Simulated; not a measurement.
# GaHCl2 (singlet): correlated methods under varied settings at distance Cl1–Ga2 = 5.869 Å

Aim: run GaHCl2 (singlet) at one geometry under a spread of methods and options, and see what each costs and gives.

Program: an electronic-structure code, Gaussian basis. Level of theory: the settings change from run to run. These are calculated values, not measurements.

47 further runs of the same task are left out: 12 for a known fault of the program, 3 for a mislabelled method, 29 that didn't finish, 3 set aside as unsound or not needed.

## Step 1: The system

The geometry derives from a PBE0/def2-TZVP stationary point (not a proven minimum). One bond is set to the value named and the two fragments are kept rigid. No spin-orbit coupling is included. The filled d shell of Ga may be among the frozen orbitals whatever the setting's name suggests; the logs give the count.

4 atoms, charge 0, spin multiplicity 1.

Atoms are counted from 1 here; the program's logs count them from 0.

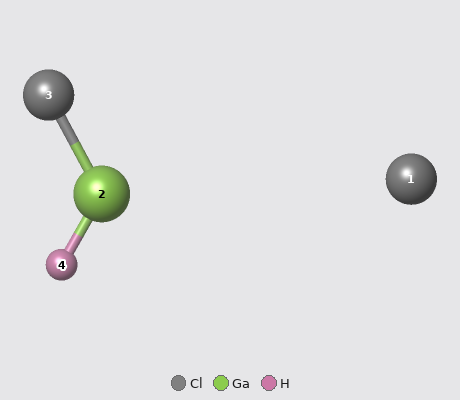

The geometry (chlorine grey, gallium green, hydrogen pink); atoms are numbered from 1 in the order of the file.

Coordinates:

```
Cl    0.0000   -2.0796    4.1677
Ga    0.0000    1.0598   -0.7910
Cl    0.0000   -0.0788   -2.5895
H     0.0000    2.6050   -0.7910
```

## Step 2: CISD/def2-mTZVP

in.yaml

```yaml
crystal:
  periodic: [false, false, false]
  atoms:
    - {symbol: Cl, position_ang: [0.000000, -2.079573, 4.167717]}
    - {symbol: Ga, position_ang: [0.000000, 1.059842, -0.791037]}
    - {symbol: Cl, position_ang: [0.000000, -0.078806, -2.589549]}
    - {symbol: H, position_ang: [0.000000, 2.605008, -0.791037]}
basis:
  gaussian: {orbitals: def2-mTZVP}
correlation: {active_space: {ras: {orbitals: [9, 0, 50], electrons: 18, max_holes: 2, max_particles: 2}, fixed_orbitals: true}}
accuracy: high
```

The run is started by

```sh
> dft run in.yaml --threads 1 --pin off --events-out ev --progress --plain --max-ram 2393MiB
```

Log:

```text
Functional definition: HF
  name "HF"
  cite "Fock, Z. Phys. 61, 126 (1930) doi:10.1007/BF01340294"
  parent pbe
  exchange = exact_x
  correlation = 0
1324 factors; integrals over basis functions are off by at most 2.4e-8 eV
mean field evaluation 1: about -77351.6328 eV, gradient 2.6e1 eV
mean field evaluation 2: about -77351.7165 eV, gradient 2.7e1 eV
mean field evaluation 4: about -77353.5700 eV, gradient 1.4e1 eV
mean field evaluation 8: about -77354.3734 eV, gradient 1.1e0 eV
mean field evaluation 16: about -77354.5362 eV, gradient 1.1e-1 eV
mean field evaluation 32: about -77354.5080 eV, gradient 3.6e-1 eV
mean field evaluation 64: about -77354.5145 eV, gradient 1.7e0 eV
mean field -77354.53624808 eV, -2842.7267743291 hartree, gradient 2.1e-8 eV, S^2 0.000000; 4 other end points of the search recorded, 0 dependent functions left out
reference -77354.53624808 eV, -2842.7267743291 hartree; 33, 33 occupied and 50, 50 virtual orbitals, 1324 factors
state -77363.55287497 eV, -2843.0581292558 hartree
Total energy: -77363.55287497 eV, -2843.0581292558 hartree
```

Run time: 30 s. Hardware: 1 thread of Intel Xeon at 2.50GHz, shared host.

From the report: 152,301 determinants.

## Step 3: HF/cc-pVDZ

Changes to in.yaml since step 2:

```diff
@@ -8,4 +8,5 @@
 basis:
-  gaussian: {orbitals: def2-mTZVP}
-correlation: {active_space: {ras: {orbitals: [9, 0, 50], electrons: 18, max_holes: 2, max_particles: 2}, fixed_orbitals: true}}
-accuracy: high
+  gaussian: {orbitals: cc-pVDZ}
+magnetization: {spin_polarized: true, initial_magnetization: 0}
+hamiltonian: {xc: hf}
+output: {forces: true, orbitals: {seedname: orbitals}}
```

Launched as before.

Log:

```text
Functional definition: HF
  name "HF"
  cite "Fock, Z. Phys. 61, 126 (1930) doi:10.1007/BF01340294"
  parent pbe
  exchange = exact_x
  correlation = 0
757 factors; integrals over basis functions are off by at most 1.0e-3 eV
mean field evaluation 1: about -77350.6436 eV, gradient 1.8e1 eV
mean field evaluation 2: about -77350.6485 eV, gradient 1.8e1 eV
mean field evaluation 4: about -77352.3327 eV, gradient 1.0e1 eV
mean field evaluation 8: about -77353.0805 eV, gradient 9.5e-1 eV
mean field evaluation 16: about -77353.3429 eV, gradient 2.2e-3 eV
mean field evaluation 32: about -77356.4416 eV, gradient 2.3e-5 eV
mean field evaluation 64: about -77356.4405 eV, gradient 2.4e-2 eV
mean field evaluation 96: about -77356.4382 eV, gradient 7.4e-2 eV
mean field evaluation 128: about -77356.4378 eV, gradient 2.0e-1 eV
mean field evaluation 160: about -77356.4411 eV, gradient 2.3e-2 eV
mean field evaluation 192: about -77356.4327 eV, gradient 4.0e-1 eV
mean field evaluation 224: about -77351.7482 eV, gradient 6.0e0 eV
mean field evaluation 256: about -77356.4411 eV, gradient 2.5e-2 eV
mean field evaluation 288: about -77356.4416 eV, gradient 8.1e-4 eV
mean field -77356.44161236 eV, -2842.7967951750 hartree, gradient 1.4e-9 eV, S^2 1.013500; 5 other end points of the search recorded, 0 dependent functions left out
the calculation of the forces begins
reference -77356.44161236 eV, -2842.7967951750 hartree; 33, 33 occupied and 35, 35 virtual orbitals, 757 factors
Total energy: -77356.44161236 eV, -2842.7967951750 hartree
Atom 0 at     0.000000    -2.079573     4.167717 Å, force    -0.000000     0.001045    -0.001893 eV/Å
Atom 1 at     0.000000     1.059842    -0.791037 Å, force     0.000000    -0.254711     1.155258 eV/Å
Atom 2 at     0.000000    -0.078806    -2.589549 Å, force     0.000000    -0.404796    -0.935017 eV/Å
Atom 3 at     0.000000     2.605008    -0.791037 Å, force    -0.000000     0.658463    -0.218348 eV/Å
Dipole moment:     0.000000     0.214401     0.367231 e Å
```

It took 34 s on 1 thread of Intel Xeon at 2.50GHz, shared host.

From the report: ⟨S²⟩ of the determinant 1.013 (pure singlet: 0.00). The determinant is far from a pure spin state, so its energy mixes those of several spin states (harmless only where they are near-degenerate, as at dissociation).

## Step 4: CASCI(6,4)/STO-3G

Changes to in.yaml since step 3:

```diff
@@ -8,5 +8,3 @@
 basis:
-  gaussian: {orbitals: cc-pVDZ}
-magnetization: {spin_polarized: true, initial_magnetization: 0}
-hamiltonian: {xc: hf}
-output: {forces: true, orbitals: {seedname: orbitals}}
+  gaussian: {orbitals: STO-3G, point_charges: [{charge: 0.50, position_ang: [3.367, 0.050, 0.922]}]}
+correlation: {active_space: {window: {electrons: 6, orbitals: 4}, fixed_orbitals: true}}
```

Same command.

Log:

```text
Functional definition: HF
  name "HF"
  cite "Fock, Z. Phys. 61, 126 (1930) doi:10.1007/BF01340294"
  parent pbe
  exchange = exact_x
  correlation = 0
374 factors; integrals over basis functions are off by at most 5.9e-5 eV
mean field evaluation 1: about -76471.5930 eV, gradient 2.4e1 eV
mean field evaluation 2: about -76471.6005 eV, gradient 2.4e1 eV
mean field evaluation 4: about -76471.0507 eV, gradient 2.7e1 eV
mean field evaluation 8: about -76475.7679 eV, gradient 1.2e0 eV
mean field evaluation 16: about -76475.7823 eV, gradient 1.9e-6 eV
mean field evaluation 32: about -76475.5191 eV, gradient 4.1e0 eV
mean field evaluation 64: about -76475.4109 eV, gradient 8.2e0 eV
mean field -76475.78230040 eV, -2810.4331623926 hartree, gradient 1.9e-6 eV, S^2 0.000000; 5 other end points of the search recorded, 0 dependent functions left out
reference -76475.78230040 eV, -2810.4331623926 hartree; 33, 33 occupied and 4, 4 virtual orbitals, 374 factors
state -76480.08413699 eV, -2810.5912519715 hartree
Total energy: -76480.08413699 eV, -2810.5912519715 hartree
```

It took 4.1 s on 1 thread of Intel Xeon at 2.50GHz, shared host.

From the report: 16 determinants; active occupations 2.00, 2.00, 1.00, 1.00.

## Step 5: CCSD on RHF/cc-pVDZ

in.yaml

```yaml
crystal:
  periodic: [false, false, false]
  atoms:
    - {symbol: Cl, position_ang: [0.000000, -2.079573, 4.167717]}
    - {symbol: Ga, position_ang: [0.000000, 1.059842, -0.791037]}
    - {symbol: Cl, position_ang: [0.000000, -0.078806, -2.589549]}
    - {symbol: H, position_ang: [0.000000, 2.605008, -0.791037]}
basis:
  gaussian: {orbitals: cc-pVDZ}
magnetization: {spin_polarized: false}
correlation: {method: ccsd, electrons: valence}
accuracy: high
scf: {omitted_lower_state_checks: [cluster_reference]}
```

The command is unchanged.

Log:

```text
Functional definition: HF
  name "HF"
  cite "Fock, Z. Phys. 61, 126 (1930) doi:10.1007/BF01340294"
  parent pbe
  exchange = exact_x
  correlation = 0
these checks for a lower state are left out or cut short: cluster_reference
1364 factors; integrals over basis functions are off by at most 5.1e-9 eV
mean field evaluation 1: about -77350.6403 eV, gradient 2.5e1 eV
mean field evaluation 2: about -77350.6472 eV, gradient 2.5e1 eV
mean field evaluation 4: about -77352.3320 eV, gradient 1.4e1 eV
mean field evaluation 8: about -77353.0810 eV, gradient 1.3e0 eV
mean field evaluation 16: about -77353.3381 eV, gradient 1.6e-1 eV
mean field evaluation 32: about -77353.3429 eV, gradient 1.8e-1 eV
mean field -77353.34306510 eV, -2842.6829256634 hartree, gradient 7.2e-8 eV, S^2 0.000000; 4 other end points of the search recorded, 0 dependent functions left out; unrestricted orbitals would lower it
19 core orbitals not correlated: weight in the atoms' cores, before any rotation towards them, 1.000 or more for the frozen orbitals, at most 0.000 for the correlated occupied ones
reference -77353.34306510 eV, -2842.6829256634 hartree; 14, 14 occupied and 35, 35 virtual orbitals, 1364 factors
second order -10.26539836 eV of doubles, -0.00000000 eV of singles
cycle   1  -10.03080803 eV  change    -1.3e0 eV  update   2.0e-1
cycle   2  -10.60300322 eV  change   -5.7e-1 eV  update   1.3e-1
cycle   3  -10.70844187 eV  change   -1.1e-1 eV  update   1.5e-1
cycle   4  -10.94652400 eV  change   -2.4e-1 eV  update   1.3e-1
cycle   5  -10.98966923 eV  change   -4.3e-2 eV  update   1.3e-1
cycle   6  -11.15792868 eV  change   -1.7e-1 eV  update   1.1e-1
cycle   7  -11.18875235 eV  change   -3.1e-2 eV  update   1.1e-1
cycle   8  -11.31843067 eV  change   -1.3e-1 eV  update   9.1e-2
cycle   9  -11.33987311 eV  change   -2.1e-2 eV  update   8.2e-2
cycle  10  -11.44008072 eV  change   -1.0e-1 eV  update   6.9e-2
cycle  11  -11.45221534 eV  change   -1.2e-2 eV  update   6.0e-2
cycle  12  -11.52864346 eV  change   -7.6e-2 eV  update   5.0e-2
cycle  13  -11.53338314 eV  change   -4.7e-3 eV  update   4.2e-2
cycle  14  -11.70551617 eV  change   -1.7e-1 eV  update   3.5e-2
cycle  15  -11.70429830 eV  change    1.2e-3 eV  update   1.0e-2
cycle  16  -11.69353762 eV  change    1.1e-2 eV  update   7.8e-3
cycle  17  -11.70157140 eV  change   -8.0e-3 eV  update   1.4e-2
cycle  18  -11.70078465 eV  change    7.9e-4 eV  update   1.6e-3
cycle  19  -11.70165005 eV  change   -8.7e-4 eV  update   3.0e-3
cycle  20  -11.70207095 eV  change   -4.2e-4 eV  update   1.4e-3
cycle  21  -11.70259970 eV  change   -5.3e-4 eV  update   7.8e-4
cycle  22  -11.70254355 eV  change    5.6e-5 eV  update   1.4e-4
cycle  23  -11.70258462 eV  change   -4.1e-5 eV  update   1.3e-4
cycle  24  -11.70258161 eV  change    3.0e-6 eV  update   1.2e-4
cycle  25  -11.70257594 eV  change    5.7e-6 eV  update   9.5e-5
cycle  26  -11.70258484 eV  change   -8.9e-6 eV  update   5.2e-5
cycle  27  -11.70258469 eV  change    1.5e-7 eV  update   2.7e-5
cycle  28  -11.70257676 eV  change    7.9e-6 eV  update   1.5e-5
cycle  29  -11.70257212 eV  change    4.6e-6 eV  update   6.2e-6
cycle  30  -11.70257295 eV  change   -8.3e-7 eV  update   2.9e-6
cycle  31  -11.70257247 eV  change    4.9e-7 eV  update   1.5e-6
cycle  32  -11.70257319 eV  change   -7.2e-7 eV  update   6.9e-7
cycle  33  -11.70257398 eV  change   -7.9e-7 eV  update   3.8e-7
cycle  34  -11.70257388 eV  change    1.0e-7 eV  update   2.0e-7
cycle  35  -11.70257226 eV  change    1.6e-6 eV  update   1.1e-6
cycle  36  -11.70257095 eV  change    1.3e-6 eV  update   6.9e-7
cycle  37  -11.70257004 eV  change    9.1e-7 eV  update   3.9e-7
cycle  38  -11.70256957 eV  change    4.7e-7 eV  update   1.7e-7
cycle  39  -11.70256948 eV  change    8.7e-8 eV  update   6.4e-8
cycle  40  -11.70256947 eV  change    1.3e-8 eV  update   5.2e-8
cycle  41  -11.70256946 eV  change    1.5e-8 eV  update   4.4e-8
cycle  42  -11.70256939 eV  change    6.7e-8 eV  update   3.6e-8
cycle  43  -11.70256939 eV  change   -4.4e-9 eV  update   2.4e-8
cycle  44  -11.70256940 eV  change   -3.4e-9 eV  update   1.3e-8
cycle  45  -11.70256938 eV  change    1.2e-8 eV  update   7.7e-9
cycle  46  -11.70256938 eV  change    1.6e-9 eV  update   3.5e-9
cycle  47  -11.70256938 eV  change   4.6e-10 eV  update   2.2e-9
cycle  48  -11.70256938 eV  change  -4.5e-10 eV  update   1.3e-9
cycle  49  -11.70256938 eV  change  -8.0e-10 eV  update  8.1e-10
cycle  50  -11.70256938 eV  change  -2.8e-10 eV  update  2.7e-10
WARN: these amplitudes may be one of several solutions (largest doubles amplitude 1.12, level shift 3.98 eV)
Total energy: -77365.04563449 eV, -2843.1129871560 hartree
Checks for a lower state left out: cluster_reference
```

Run time: 17 s. Hardware: 1 thread of Intel Xeon at 2.50GHz, shared host.

From the report: correlation -11.7026 eV; T1 0.136; largest double amplitude 1.12. The report flags that the cluster equations may have other roots.

## Step 6: MP2 on RHF/cc-pVDZ

Changes to in.yaml since step 5:

```diff
@@ -8,6 +8,5 @@
 basis:
-  gaussian: {orbitals: cc-pVDZ}
+  gaussian: {orbitals: cc-pVDZ, fitting: {mean_field: def2-universal-jkfit}}
 magnetization: {spin_polarized: false}
-correlation: {method: ccsd, electrons: valence}
-accuracy: high
-scf: {omitted_lower_state_checks: [cluster_reference]}
+correlation: {method: mp2, electrons: all}
+output: {forces: true}
```

Same command.

Log:

```text
Functional definition: HF
  name "HF"
  cite "Fock, Z. Phys. 61, 126 (1930) doi:10.1007/BF01340294"
  parent pbe
  exchange = exact_x
  correlation = 0
540 factors; integrals over basis functions are off by at most 3.8e-1 eV
mean field evaluation 1: about -77350.6476 eV, gradient 2.5e1 eV
mean field evaluation 2: about -77337.3271 eV, gradient 4.5e1 eV
mean field evaluation 4: about -77352.6902 eV, gradient 9.1e0 eV
mean field evaluation 8: about -77339.2087 eV, gradient 4.1e1 eV
mean field evaluation 16: about -77353.3401 eV, gradient 2.9e-6 eV
mean field evaluation 32: about -77353.3399 eV, gradient 1.8e-1 eV
mean field -77353.34006123 eV, -2842.6828152730 hartree, gradient 2.9e-6 eV, S^2 0.000000; 4 other end points of the search recorded, 0 dependent functions left out; unrestricted orbitals would lower it
unrestricted determinant -77356.43870587 eV, -2842.7966883633 hartree, S^2 1.0135
reference -77353.34006123 eV, -2842.6828152730 hartree; 33, 33 occupied and 35, 35 virtual orbitals, 540 factors
second order -10.81071061 eV of doubles, -0.00000000 eV of singles
the calculation of the forces begins
mean field evaluation 64: about -77353.3401 eV, gradient 2.9e-6 eV
Total energy: -77364.15077183 eV, -2843.0801015600 hartree
Atom 0 at     0.000000    -2.079573     4.167717 Å, force    -0.000000    -0.023420     0.031519 eV/Å
Atom 1 at     0.000000     1.059842    -0.791037 Å, force     0.000000    -0.338269     1.596883 eV/Å
Atom 2 at     0.000000    -0.078806    -2.589549 Å, force    -0.000000    -0.405710    -1.203006 eV/Å
Atom 3 at     0.000000     2.605008    -0.791037 Å, force    -0.000000     0.767399    -0.425396 eV/Å
Dipole moment:     0.000000    -0.275866     1.017183 e Å
```

Run time: 12 s. Hardware: 1 thread of Intel Xeon at 2.50GHz, shared host.

## Step 7: BCCD on RHF/cc-pVDZ

Changes to in.yaml since step 6:

```diff
@@ -8,5 +8,4 @@
 basis:
-  gaussian: {orbitals: cc-pVDZ, fitting: {mean_field: def2-universal-jkfit}}
+  gaussian: {orbitals: cc-pVDZ}
 magnetization: {spin_polarized: false}
-correlation: {method: mp2, electrons: all}
-output: {forces: true}
+correlation: {method: bccd, electrons: outside_noble_gas}
```

Same command.

Log:

```text
Functional definition: HF
  name "HF"
  cite "Fock, Z. Phys. 61, 126 (1930) doi:10.1007/BF01340294"
  parent pbe
  exchange = exact_x
  correlation = 0
757 factors; integrals over basis functions are off by at most 1.0e-3 eV
mean field evaluation 1: about -77350.6436 eV, gradient 2.5e1 eV
mean field evaluation 2: about -77350.6485 eV, gradient 2.5e1 eV
mean field evaluation 4: about -77352.3329 eV, gradient 1.4e1 eV
mean field evaluation 8: about -77353.0805 eV, gradient 1.3e0 eV
mean field evaluation 16: about -77353.3429 eV, gradient 1.0e-2 eV
mean field evaluation 32: about -77338.8482 eV, gradient 4.1e1 eV
mean field -77353.34292863 eV, -2842.6829206482 hartree, gradient 9.7e-7 eV, S^2 0.000000; 3 other end points of the search recorded, 0 dependent functions left out; unrestricted orbitals would lower it
mean field evaluation 64: about -77356.3423 eV, gradient 2.1e0 eV
mean field evaluation 96: about -77353.3199 eV, gradient 1.5e0 eV
mean field evaluation 128: about -77353.7375 eV, gradient 2.6e0 eV
mean field evaluation 160: about -77352.6871 eV, gradient 6.4e0 eV
mean field evaluation 192: about -77342.3611 eV, gradient 2.9e1 eV
mean field evaluation 224: about -77356.4416 eV, gradient 2.1e-3 eV
mean field evaluation 256: about -77356.4416 eV, gradient 9.8e-3 eV
mean field evaluation 288: about -77356.4383 eV, gradient 6.6e-4 eV
mean field evaluation 320: about -77356.4314 eV, gradient 6.9e-1 eV
mean field evaluation 352: about -77356.4411 eV, gradient 1.6e-2 eV
mean field evaluation 384: about -77353.3388 eV, gradient 1.6e-1 eV
mean field evaluation 416: about -77352.6917 eV, gradient 9.9e0 eV
unrestricted determinant -77356.44161236 eV, -2842.7967951748 hartree, S^2 1.0135
24 core orbitals not correlated: weight in the atoms' cores, before any rotation towards them, 0.992 or more for the frozen orbitals, at most 0.012 for the correlated occupied ones
reference -77353.34292863 eV, -2842.6829206482 hartree; 9, 9 occupied and 35, 35 virtual orbitals, 757 factors
second order -9.80596734 eV of doubles, -0.00000000 eV of singles
cycle   1  -9.69498248 eV  change    -1.4e0 eV  update   2.0e-1
cycle   2  -10.38440810 eV  change   -6.9e-1 eV  update   1.2e-1
cycle   3  -10.44899441 eV  change   -6.5e-2 eV  update   1.5e-1
cycle   4  -10.80519868 eV  change   -3.6e-1 eV  update   9.7e-2
cycle   5  -10.76065362 eV  change    4.5e-2 eV  update   1.3e-1
cycle   6  -11.00709896 eV  change   -2.5e-1 eV  update   9.1e-2
cycle   7  -10.94544913 eV  change    6.2e-2 eV  update   1.1e-1
cycle   8  -11.11460656 eV  change   -1.7e-1 eV  update   8.9e-2
cycle   9  -11.05613401 eV  change    5.8e-2 eV  update   1.0e-1
cycle  10  -11.17265094 eV  change   -1.2e-1 eV  update   8.7e-2
cycle  11  -11.12105381 eV  change    5.2e-2 eV  update   9.4e-2
cycle  12  -11.20457616 eV  change   -8.4e-2 eV  update   8.5e-2
cycle  13  -11.15903678 eV  change    4.6e-2 eV  update   8.7e-2
cycle  14  -11.22266102 eV  change   -6.4e-2 eV  update   8.1e-2
cycle  15  -11.18170108 eV  change    4.1e-2 eV  update   8.2e-2
cycle  16  -11.23327120 eV  change   -5.2e-2 eV  update   7.7e-2
cycle  17  -11.19575148 eV  change    3.8e-2 eV  update   7.6e-2
cycle  18  -11.23973250 eV  change   -4.4e-2 eV  update   7.3e-2
cycle  19  -11.20492647 eV  change    3.5e-2 eV  update   7.2e-2
cycle  20  -11.24382954 eV  change   -3.9e-2 eV  update   6.9e-2
cycle  21  -11.21128416 eV  change    3.3e-2 eV  update   6.7e-2
cycle  22  -11.24653767 eV  change   -3.5e-2 eV  update   6.5e-2
cycle  23  -11.21595980 eV  change    3.1e-2 eV  update   6.4e-2
cycle  24  -11.24840295 eV  change   -3.2e-2 eV  update   6.2e-2
cycle  25  -11.21958623 eV  change    2.9e-2 eV  update   6.0e-2
cycle  26  -11.24973789 eV  change   -3.0e-2 eV  update   5.9e-2
cycle  27  -11.22252264 eV  change    2.7e-2 eV  update   5.7e-2
cycle  28  -11.25072557 eV  change   -2.8e-2 eV  update   5.6e-2
cycle  29  -11.22497807 eV  change    2.6e-2 eV  update   5.5e-2
cycle  30  -11.25147623 eV  change   -2.6e-2 eV  update   5.4e-2
cycle  31  -11.22707825 eV  change    2.4e-2 eV  update   5.3e-2
cycle  32  -11.25205845 eV  change   -2.5e-2 eV  update   5.2e-2
cycle  33  -11.22890193 eV  change    2.3e-2 eV  update   5.1e-2
cycle  34  -11.25251664 eV  change   -2.4e-2 eV  update   5.0e-2
cycle  35  -11.24831108 eV  change    4.2e-3 eV  update   5.0e-2
cycle  36  -11.24926018 eV  change   -9.5e-4 eV  update   4.1e-4
cycle  37  -11.24997073 eV  change   -7.1e-4 eV  update   1.7e-4
cycle  38  -11.24923231 eV  change    7.4e-4 eV  update   2.3e-4
cycle  39  -11.25019966 eV  change   -9.7e-4 eV  update   2.0e-4
cycle  40  -11.24991662 eV  change    2.8e-4 eV  update   2.3e-4
cycle  41  -11.25157335 eV  change   -1.7e-3 eV  update   1.2e-4
cycle  42  -11.25405103 eV  change   -2.5e-3 eV  update   7.5e-4
cycle  43  -11.24982104 eV  change    4.2e-3 eV  update   1.8e-3
cycle  44  -11.24984284 eV  change   -2.2e-5 eV  update   8.8e-5
cycle  45  -11.25009540 eV  change   -2.5e-4 eV  update   8.4e-5
cycle  46  -11.25003089 eV  change    6.5e-5 eV  update   8.3e-5
cycle  47  -11.25028062 eV  change   -2.5e-4 eV  update   7.3e-5
cycle  48  -11.24976817 eV  change    5.1e-4 eV  update   9.1e-5
cycle  49  -11.25168363 eV  change   -1.9e-3 eV  update   4.3e-5
cycle  50  -11.25089454 eV  change    7.9e-4 eV  update   2.6e-4
cycle  51  -11.25047563 eV  change    4.2e-4 eV  update   1.5e-4
cycle  52  -11.25003133 eV  change    4.4e-4 eV  update   9.8e-5
cycle  53  -11.24974384 eV  change    2.9e-4 eV  update   3.5e-5
cycle  54  -11.24986937 eV  change   -1.3e-4 eV  update   1.0e-5
cycle  55  -11.24983227 eV  change    3.7e-5 eV  update   8.9e-6
cycle  56  -11.24980701 eV  change    2.5e-5 eV  update   3.7e-6
cycle  57  -11.24980726 eV  change   -2.6e-7 eV  update   6.4e-7
WARN: these amplitudes may be one of several solutions (largest doubles amplitude 0.68, level shift 3.98 eV)
Total energy: -77364.59273590 eV, -2843.0963434398 hartree
```

It took 69 s on 1 thread of Intel Xeon at 2.50GHz, shared host.

From the report: correlation -11.2498 eV; largest double amplitude 0.68. The report flags that the cluster equations may have other roots.

(Part 1 of 2 ends here.)
